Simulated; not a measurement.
**Geometry relaxation of Ti₃Si₇ (part 1 of 3)**

System: Ti₃Si₇ (slab, 20 atoms in the cell).
Method: DFT r2SCAN, scalar-relativistic, plane waves, PAW, no spin polarisation.

The structure derives from an entry of the Crystallography Open Database. It belongs to a series of runs on one base structure; here: (1 1 1) slab, atoms relaxed. Figures and captions count atoms from 1; the log counts them from 0 in places.

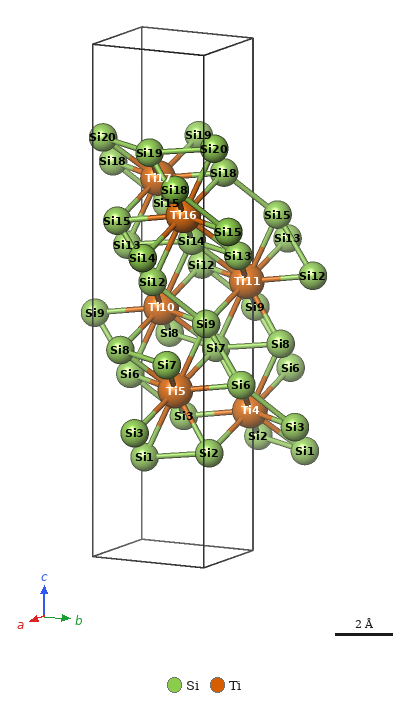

**Figure 1.** The input geometry (ball-and-stick view of the cell of the calculation, with the vacuum cut short, seen slightly off an axis; bonded neighbours outside the cell are drawn too; atoms are numbered from 1 in the order of the input). An atom can appear more than once, as a periodic image.

### Input file
```yaml
crystal:
  lattice:
    - [4.7597362636, 0.0, 0.0]
    - [1.2004318431, 4.7333086477, 0.0]
    - [0.0, 0.0, 26.4373809939]
  atoms:
    - { symbol: Si, position: [0.6671505746, 0.3193740704, 0.2836892203] }
    - { symbol: Si, position: [0.5472255776, 0.8481102005, 0.2942876207] }
    - { symbol: Si, position: [0.1492793136, 0.4434650963, 0.3294562172] }
    - { symbol: Ti, position: [0.0102686801, 0.9767744792, 0.3417413153] }
    - { symbol: Ti, position: [0.6123224161, 0.572129375, 0.3769099119] }
    - { symbol: Si, position: [0.4733117827, 0.1054387579, 0.38919501] }
    - { symbol: Si, position: [0.0753655187, 0.7007936537, 0.4243636066] }
    - { symbol: Si, position: [0.9554405217, 0.2295297838, 0.434962007] }
    - { symbol: Si, position: [0.5574942577, 0.8248846796, 0.4701306036] }
    - { symbol: Ti, position: [0.4184836242, 0.3581940625, 0.4824157017] }
    - { symbol: Ti, position: [0.0205373602, 0.9535489584, 0.5175842983] }
    - { symbol: Si, position: [0.8815267267, 0.4868583412, 0.5298693964] }
    - { symbol: Si, position: [0.4835804628, 0.0822132371, 0.565037993] }
    - { symbol: Si, position: [0.3636554658, 0.6109493671, 0.5756363934] }
    - { symbol: Si, position: [0.9657092018, 0.206304263, 0.61080499] }
    - { symbol: Ti, position: [0.8266985683, 0.7396136459, 0.6230900881] }
    - { symbol: Ti, position: [0.4287523043, 0.3349685417, 0.6582586847] }
    - { symbol: Si, position: [0.2897416708, 0.8682779246, 0.6705437828] }
    - { symbol: Si, position: [0.8917954069, 0.4636328204, 0.7057123793] }
    - { symbol: Si, position: [0.7718704099, 0.9923689505, 0.7163107797] }
basis:
  ecutwfc: 500
kpoints:
  mp_grid: { grid: [8, 7, 1] }
hamiltonian:
  xc: r2scan
scf:
  occupations: { method: gaussian, width: 0.1 }
output:
  forces: true
  eigenvalues: true
  write_density: true
  write_potential: true
  elf: true
  volumetric_format: npy
relax:
  adjacent_minimum: "off"
  f_tol: 0.02
  max_steps: 60
efield:
  axis: 3
  dipole_correction: true
  ramp_width: 0.04
```

Run on 2 threads of Intel Xeon (Granite Rapids), 32 GiB of memory available, shared host.

Launched with:
```bash
dft run input.yaml --threads 2 --pin off --max-ram 5120MiB --backend cpu --events-out ev --progress --plain --runs-dir out
```

### Log
```
Engine: dft, x86_64-unknown-linux-gnu
Pseudopotentials: kind: paw
Pseudopotential: Si, paw, valence charge 4, recommended cutoff 500 eV (meta_gga), Si.paw
Pseudopotential: Ti, paw, valence charge 12, recommended cutoff 500 eV (meta_gga), Ti.paw
Functional definition: r2SCAN
  parameter k0 = 0.174
  parameter k1 = 0.065
  parameter a1 = 4.9479
  exchange = r2scan_x(k0 = k0, k1 = k1, a1 = a1)
  correlation = r2scan_c
Crystal: 20 atoms, lattice volume = 595.616 Å³
Basis set: ecut = 500 eV, 15111 PW (Γ), exchange–correlation on 144×144×800 points (64 copies of the dense FFT grid, shifted against one another)
Bands: 84, of which v1, the nominal top of the filled ones, is band 64 counted from 1 (63 counted from 0)
Symmetry: 1 space group operations
k-points: 29 of 56 (time reversal used)
Non-local potential: Si, projectors of the file, l = 0: 2, l = 1: 2, l = 2: 2
Non-local potential: Ti, projectors of the file, l = 0: 3, l = 1: 2, l = 2: 3, l = 3: 1
PAW form: soft (Blöchl's): semilocal exchange-correlation on the pseudo side does not see the compensation charge
PAW frozen core: Si, regenerated for the run's functional (the file was generated under x = pbe(κ = 0.804, μ = 0.2195149727645171), c = pbe(β = 0.06672455060314922))
PAW frozen core: Ti, regenerated for the run's functional (the file was generated under x = pbe(κ = 0.804, μ = 0.2195149727645171), c = pbe(β = 0.06672455060314922))
PAW one-centre angular grid: Si, 302 points (default); XC on 160 Gauss nodes
PAW one-centre angular grid: Ti, 590 points (default); XC on 160 Gauss nodes
Initial density: superposition of atomic densities (neutral atoms: chi_scale 0, normalization atom), corrected by the library's trained network
Initial wavefunctions: pseudopotential atomic-orbital guess
Functional: x = r2scan, c = r2scan; τ floored in thin density (d = 2e-4 eV/Å³)
SCF iter   1: F=—  HF=-23976.262071 eV  |F-HF|=—  |Δ(HF+E_count)|=         —  Δρ=7.82e-3  dr2=4.26e-1  dr2_τ=1.50e-1  ethr=1.77e-3  p=-0.000 e·Å  D=-4.18e-12 V/Å  ΔV_dip=0.00 eV  dr2_dipole=3.39e-7  V_vac-E_F(+/−)=4.80/4.80 eV  ⟨swp⟩=8.4  Hψ=13073  notcnv=0  defer=10
efield: sawtooth ramp at fractional position 0.9800 (placed from the atoms, in the widest stretch of the axis that holds none; the zero of the levels goes with the place), width 0.0400; the density the first Hamiltonian is built on has a dipole p = -0.000 e·Å; the dipole correction subtracts the counter field D = -4.18e-12 V/Å, which shifts the + side's vacuum level by +0.00 eV against the − side's; the planar-averaged density in the ramp window peaks in size at 9.8e-6 e/Å³
preconditioner: auto → LDOS  [metal: Δε(μ)=0.019 eV  Ē_g=6.564 eV  σ=0.100 eV  W_gap=0.11  n_scr=90 (ndim 8)  ℏωp=13.6 eV  f_vac=0.448  D(μ)=10.03/eV (n_scr^D=60)  β→1.0]
SCF iter   2: F=—  HF=-23976.600168 eV  |F-HF|=—  |Δ(HF+E_count)|=   3.38e-1  Δρ=4.48e-3  dr2=1.07e-1  dr2_τ=1.28e-2  ethr=3.33e-4  p=0.000 e·Å  D=5.01e-6 V/Å  ΔV_dip=-0.00 eV  dr2_dipole=3.24e-6  V_vac-E_F(+/−)=4.92/4.92 eV  ⟨swp⟩=2.6  Hψ=4958  notcnv=0  defer=328
SCF iter   3: F=—  HF=-23976.585805 eV  |F-HF|=—  |Δ(HF+E_count)|=   1.44e-2  Δρ=1.35e-3  dr2=1.63e-2  dr2_τ=6.62e-4  ethr=8.35e-5  p=-0.000 e·Å  D=-9.61e-6 V/Å  ΔV_dip=0.00 eV  dr2_dipole=3.70e-7  V_vac-E_F(+/−)=4.93/4.93 eV  ⟨swp⟩=3.3  Hψ=5053  notcnv=0  defer=328
SCF iter   4: F=—  HF=-23976.584368 eV  |F-HF|=—  |Δ(HF+E_count)|=   1.44e-3  Δρ=4.14e-4  dr2=1.40e-3  dr2_τ=1.48e-5  ethr=1.28e-5  p=0.000 e·Å  D=2.82e-6 V/Å  ΔV_dip=-0.00 eV  dr2_dipole=9.10e-8  V_vac-E_F(+/−)=4.95/4.95 eV  ⟨swp⟩=2.6  Hψ=3327  notcnv=0  defer=328
SCF iter   5: F=—  HF=-23976.584204 eV  |F-HF|=—  |Δ(HF+E_count)|=   1.65e-4  Δρ=6.41e-5  dr2=4.36e-5  dr2_τ=2.10e-6  ethr=1.10e-6  p=-0.000 e·Å  D=-3.83e-7 V/Å  ΔV_dip=0.00 eV  dr2_dipole=1.02e-9  V_vac-E_F(+/−)=4.96/4.96 eV  ⟨swp⟩=2.2  Hψ=4366  notcnv=0  defer=328
SCF iter   6: F=—  HF=-23976.584212 eV  |F-HF|=—  |Δ(HF+E_count)|=   8.56e-6  Δρ=2.88e-5  dr2=1.06e-5  dr2_τ=2.36e-7  ethr=7.81e-9  p=0.000 e·Å  D=1.40e-6 V/Å  ΔV_dip=-0.00 eV  dr2_dipole=1.55e-9  V_vac-E_F(+/−)=4.96/4.96 eV  ⟨swp⟩=28.2  Hψ=31407  notcnv=0
SCF iter   7: F=-23976.584212 eV  HF=-23976.584213 eV  |F-HF|=5.95e-7  |Δ(HF+E_count)|=   7.50e-7  Δρ=1.07e-5  dr2=1.69e-6  dr2_τ=1.92e-8  ethr=7.81e-9  p=0.000 e·Å  D=6.01e-7 V/Å  ΔV_dip=-0.00 eV  dr2_dipole=4.26e-11  V_vac-E_F(+/−)=4.97/4.97 eV  ⟨swp⟩=15.2  Hψ=25423  notcnv=0
SCF 1 converged in 7 iterations: F = -23976.584212 eV  dr2 = 1.69e-6
  greatest PAW one-centre occupation: 1.002 electrons in one spin orbital (limit 2), on the Ti atom at site 4 (counted from 0), in its partial waves of l = 1
relax step   1: F+E_penalty+E_count = -23976.58421227 eV  Δ(F+E_penalty+E_count) = +0.000e0 eV  max|allowed force component| = 7.940e-1 eV/Å  Δτ_max = 0.0000 Å  (7 SCF iters, dr2 threshold 1.00e-5 eV, accepted)
Initial density: handed on by an earlier stage of this run
Initial wavefunctions: those handed on with the density
iter 1 solved again at ethr=7.36e-5 eV; its pass at ethr=3.10e-3 eV (dr2=9.41e-2 eV) is discarded
SCF iter   1: F=—  HF=-23976.669046 eV  |F-HF|=—  |Δ(HF+E_count)|=         —  Δρ=3.63e-3  dr2=8.37e-2  dr2_τ=1.79e-1  ethr=7.36e-5  p=0.000 e·Å  D=6.01e-7 V/Å  ΔV_dip=-0.00 eV  dr2_dipole=2.63e-10  V_vac-E_F(+/−)=4.98/4.98 eV  ⟨swp⟩=2.0  Hψ=8886  notcnv=0  defer=327
efield: sawtooth ramp at fractional position 0.9800 (handed on by an earlier solve), width 0.0400; the density the first Hamiltonian is built on has a dipole p = 0.000 e·Å; the dipole correction subtracts the counter field D = 6.01e-7 V/Å, which shifts the + side's vacuum level by -0.00 eV against the − side's; the planar-averaged density in the ramp window peaks in size at 1.1e-7 e/Å³
preconditioner: auto → LDOS  [metal: Δε(μ)=0.021 eV  Ē_g=6.531 eV  σ=0.100 eV  W_gap=0.12  n_scr=90 (ndim 8)  ℏωp=13.6 eV  f_vac=0.451  D(μ)=9.50/eV (n_scr^D=56)  β→1.0]
SCF iter   2: F=—  HF=-23976.794229 eV  |F-HF|=—  |Δ(HF+E_count)|=   1.25e-1  Δρ=1.26e-3  dr2=1.51e-2  dr2_τ=4.63e-4  ethr=6.54e-5  p=0.000 e·Å  D=1.29e-5 V/Å  ΔV_dip=-0.00 eV  dr2_dipole=5.06e-7  V_vac-E_F(+/−)=4.97/4.97 eV  ⟨swp⟩=2.0  Hψ=4068  notcnv=0  defer=327
SCF iter   3: F=—  HF=-23976.792583 eV  |F-HF|=—  |Δ(HF+E_count)|=   1.65e-3  Δρ=4.38e-4  dr2=2.62e-3  dr2_τ=4.02e-5  ethr=1.18e-5  p=-0.000 e·Å  D=-1.30e-5 V/Å  ΔV_dip=0.00 eV  dr2_dipole=1.35e-7  V_vac-E_F(+/−)=4.99/4.99 eV  ⟨swp⟩=3.5  Hψ=5153  notcnv=0  defer=330
SCF iter   4: F=—  HF=-23976.792163 eV  |F-HF|=—  |Δ(HF+E_count)|=   4.20e-4  Δρ=1.33e-4  dr2=1.38e-4  dr2_τ=3.66e-6  ethr=2.05e-6  p=0.000 e·Å  D=2.34e-7 V/Å  ΔV_dip=-0.00 eV  dr2_dipole=1.57e-9  V_vac-E_F(+/−)=4.99/4.99 eV  ⟨swp⟩=2.2  Hψ=3444  notcnv=0  defer=330
SCF iter   5: F=-23976.792174 eV  HF=-23976.792172 eV  |F-HF|=2.09e-6  |Δ(HF+E_count)|=   9.58e-6  Δρ=3.13e-5  dr2=9.36e-6  dr2_τ=2.30e-7  ethr=3.08e-8  p=-0.000 e·Å  D=-9.05e-7 V/Å  ΔV_dip=0.00 eV  dr2_dipole=9.83e-10  V_vac-E_F(+/−)=4.99/4.99 eV  ⟨swp⟩=27.5  Hψ=30646  notcnv=0
SCF 2 converged in 5 iterations: F = -23976.792174 eV  dr2 = 9.36e-6
[... from here on the iterations of each SCF are left out, up to the last one ...]
relax step   2: F+E_penalty+E_count = -23976.79217447 eV  Δ(F+E_penalty+E_count) = -2.080e-1 eV  max|allowed force component| = 3.785e-1 eV/Å  Δτ_max = 0.1837 Å  (5 SCF iters, dr2 threshold 3.94e-5 eV, accepted)
efield: sawtooth ramp at fractional position 0.9800 (handed on by an earlier solve), width 0.0400; the density the first Hamiltonian is built on has a dipole p = -0.000 e·Å; the dipole correction subtracts the counter field D = -9.05e-7 V/Å, which shifts the + side's vacuum level by +0.00 eV against the − side's; the planar-averaged density in the ramp window peaks in size at 4.6e-7 e/Å³
preconditioner: auto → LDOS  [metal: Δε(μ)=0.022 eV  Ē_g=6.542 eV  σ=0.100 eV  W_gap=0.12  n_scr=90 (ndim 8)  ℏωp=13.6 eV  f_vac=0.451  D(μ)=8.48/eV (n_scr^D=40)  β→1.0]
SCF 3 converged in 6 iterations: F = -23976.944538 eV  dr2 = 8.80e-7
relax step   3: F+E_penalty+E_count = -23976.94453790 eV  Δ(F+E_penalty+E_count) = -1.524e-1 eV  max|allowed force component| = 2.498e-1 eV/Å  Δτ_max = 0.1988 Å  (6 SCF iters, dr2 threshold 8.95e-6 eV, accepted)
efield: sawtooth ramp at fractional position 0.9800 (handed on by an earlier solve), width 0.0400; the density the first Hamiltonian is built on has a dipole p = -0.000 e·Å; the dipole correction subtracts the counter field D = -7.93e-7 V/Å, which shifts the + side's vacuum level by +0.00 eV against the − side's; the planar-averaged density in the ramp window peaks in size at 8.1e-7 e/Å³
preconditioner: auto → LDOS  [metal: Δε(μ)=0.002 eV  Ē_g=6.557 eV  σ=0.100 eV  W_gap=0.01  n_scr=90 (ndim 8)  ℏωp=13.6 eV  f_vac=0.451  D(μ)=8.61/eV (n_scr^D=40)  β→1.0]
SCF 4 converged in 5 iterations: F = -23977.010167 eV  dr2 = 6.74e-6
relax step   4: F+E_penalty+E_count = -23977.01016709 eV  Δ(F+E_penalty+E_count) = -6.563e-2 eV  max|allowed force component| = 2.715e-1 eV/Å  Δτ_max = 0.1926 Å  (5 SCF iters, dr2 threshold 1.42e-5 eV, accepted)
efield: sawtooth ramp at fractional position 0.9800 (handed on by an earlier solve), width 0.0400; the density the first Hamiltonian is built on has a dipole p = -0.000 e·Å; the dipole correction subtracts the counter field D = -8.28e-7 V/Å, which shifts the + side's vacuum level by +0.00 eV against the − side's; the planar-averaged density in the ramp window peaks in size at 8.2e-7 e/Å³
preconditioner: auto → LDOS  [metal: Δε(μ)=0.013 eV  Ē_g=6.571 eV  σ=0.100 eV  W_gap=0.07  n_scr=90 (ndim 8)  ℏωp=13.6 eV  f_vac=0.450  D(μ)=8.63/eV (n_scr^D=40)  β→1.0]
SCF 5 converged in 5 iterations: F = -23977.064470 eV  dr2 = 5.46e-6
relax step   5: F+E_penalty+E_count = -23977.06446983 eV  Δ(F+E_penalty+E_count) = -5.430e-2 eV  max|allowed force component| = 1.330e-1 eV/Å  Δτ_max = 0.1453 Å  (5 SCF iters, dr2 threshold 3.21e-5 eV, accepted)
efield: sawtooth ramp at fractional position 0.9800 (handed on by an earlier solve), width 0.0400; the density the first Hamiltonian is built on has a dipole p = 0.000 e·Å; the dipole correction subtracts the counter field D = 7.50e-7 V/Å, which shifts the + side's vacuum level by -0.00 eV against the − side's; the planar-averaged density in the ramp window peaks in size at 1.2e-6 e/Å³
preconditioner: auto → LDOS  [metal: Δε(μ)=0.005 eV  Ē_g=6.591 eV  σ=0.100 eV  W_gap=0.03  n_scr=90 (ndim 8)  ℏωp=13.6 eV  f_vac=0.450  D(μ)=8.72/eV (n_scr^D=40)  β→1.0]
SCF 6 converged in 6 iterations: F = -23977.057111 eV  dr2 = 1.46e-6
relax step   6: F+E_penalty+E_count = -23977.05711107 eV  Δ(F+E_penalty+E_count) = +7.359e-3 eV  max|allowed force component| = 1.606e-1 eV/Å  Δτ_max = 0.1350 Å  (6 SCF iters, dr2 threshold 4.24e-6 eV, rejected (line search))
efield: sawtooth ramp at fractional position 0.9800 (handed on by an earlier solve), width 0.0400; the density the first Hamiltonian is built on has a dipole p = 0.000 e·Å; the dipole correction subtracts the counter field D = 5.31e-7 V/Å, which shifts the + side's vacuum level by -0.00 eV against the − side's; the planar-averaged density in the ramp window peaks in size at 1.1e-6 e/Å³
preconditioner: auto → LDOS  [metal: Δε(μ)=0.013 eV  Ē_g=6.577 eV  σ=0.100 eV  W_gap=0.07  n_scr=90 (ndim 8)  ℏωp=13.6 eV  f_vac=0.450  D(μ)=8.69/eV (n_scr^D=40)  β→1.0]
SCF 7 converged in 7 iterations: F = -23977.087244 eV  dr2 = 2.01e-8
relax step   7: F+E_penalty+E_count = -23977.08724356 eV  Δ(F+E_penalty+E_count) = -2.277e-2 eV  max|allowed force component| = 5.491e-2 eV/Å  Δτ_max = 0.0624 Å  (7 SCF iters, accepted)
efield: sawtooth ramp at fractional position 0.9800 (handed on by an earlier solve), width 0.0400; the density the first Hamiltonian is built on has a dipole p = -0.000 e·Å; the dipole correction subtracts the counter field D = -9.77e-8 V/Å, which shifts the + side's vacuum level by +0.00 eV against the − side's; the planar-averaged density in the ramp window peaks in size at 1.1e-6 e/Å³
preconditioner: auto → LDOS  [metal: Δε(μ)=0.007 eV  Ē_g=6.576 eV  σ=0.100 eV  W_gap=0.04  n_scr=90 (ndim 8)  ℏωp=13.6 eV  f_vac=0.450  D(μ)=8.71/eV (n_scr^D=40)  β→1.0]
SCF 8 converged in 5 iterations: F = -23977.088128 eV  dr2 = 3.33e-7
relax step   8: F+E_penalty+E_count = -23977.08812769 eV  Δ(F+E_penalty+E_count) = -8.841e-4 eV  max|allowed force component| = 2.548e-2 eV/Å  Δτ_max = 0.0195 Å  (5 SCF iters, dr2 threshold 5.14e-7 eV, accepted)
efield: sawtooth ramp at fractional position 0.9800 (handed on by an earlier solve), width 0.0400; the density the first Hamiltonian is built on has a dipole p = 0.000 e·Å; the dipole correction subtracts the counter field D = 2.50e-7 V/Å, which shifts the + side's vacuum level by -0.00 eV against the − side's; the planar-averaged density in the ramp window peaks in size at 1.1e-6 e/Å³
preconditioner: auto → LDOS  [metal: Δε(μ)=0.007 eV  Ē_g=6.574 eV  σ=0.100 eV  W_gap=0.04  n_scr=90 (ndim 8)  ℏωp=13.6 eV  f_vac=0.450  D(μ)=8.71/eV (n_scr^D=40)  β→1.0]
SCF 9 converged in 5 iterations: F = -23977.088745 eV  dr2 = 5.41e-8
relax step   9: F+E_penalty+E_count = -23977.08874548 eV  Δ(F+E_penalty+E_count) = -6.178e-4 eV  max|allowed force component| = 5.669e-3 eV/Å  Δτ_max = 0.0066 Å  (5 SCF iters, accepted)
iter 1 solved again at ethr=4.22e-11 eV; its pass at ethr=3.10e-3 eV (dr2=5.41e-8 eV) is discarded
SCF iter   1: F=—  HF=-23977.088745 eV  |F-HF|=—  |Δ(HF+E_count)|=         —  Δρ=2.56e-6  dr2=5.41e-8  dr2_τ=1.36e-9  ethr=4.22e-11  p=-0.000 e·Å  D=-6.53e-8 V/Å  ΔV_dip=0.00 eV  dr2_dipole=4.80e-12  V_vac-E_F(+/−)=5.02/5.02 eV  ⟨swp⟩=1.0  Hψ=6797  notcnv=0
efield: sawtooth ramp at fractional position 0.9800 (kept from the solve that this one continues, or follows in the run), width 0.0400; the density the first Hamiltonian is built on has a dipole p = -0.000 e·Å; the dipole correction subtracts the counter field D = -6.53e-8 V/Å, which shifts the + side's vacuum level by +0.00 eV against the − side's; the planar-averaged density in the ramp window peaks in size at 1.1e-6 e/Å³
preconditioner: auto → LDOS  [metal: Δε(μ)=0.008 eV  Ē_g=6.574 eV  σ=0.100 eV  W_gap=0.04  n_scr=90 (ndim 8)  ℏωp=13.6 eV  f_vac=0.450  D(μ)=8.70/eV (n_scr^D=40)  β→1.0]
SCF iter   2: F=-23977.088745 eV  HF=-23977.088746 eV  |F-HF|=4.29e-8  |Δ(HF+E_count)|=   2.89e-8  Δρ=1.85e-6  dr2=5.55e-8  dr2_τ=8.42e-10  ethr=4.22e-11  p=-0.000 e·Å  D=-7.85e-8 V/Å  ΔV_dip=0.00 eV  dr2_dipole=3.42e-13  V_vac-E_F(+/−)=5.02/5.02 eV  ⟨swp⟩=12.2  Hψ=18674  notcnv=0
SCF 10 converged in 2 iterations: F = -23977.088745 eV  dr2 = 5.55e-8
```

Time and hardware: the r2SCAN relaxation behind this (20 atoms in its input) needed 16 min (wall time) on 2 threads of Intel Xeon 6975P-C (Granite Rapids). The machine was shared, and the program was a development build.
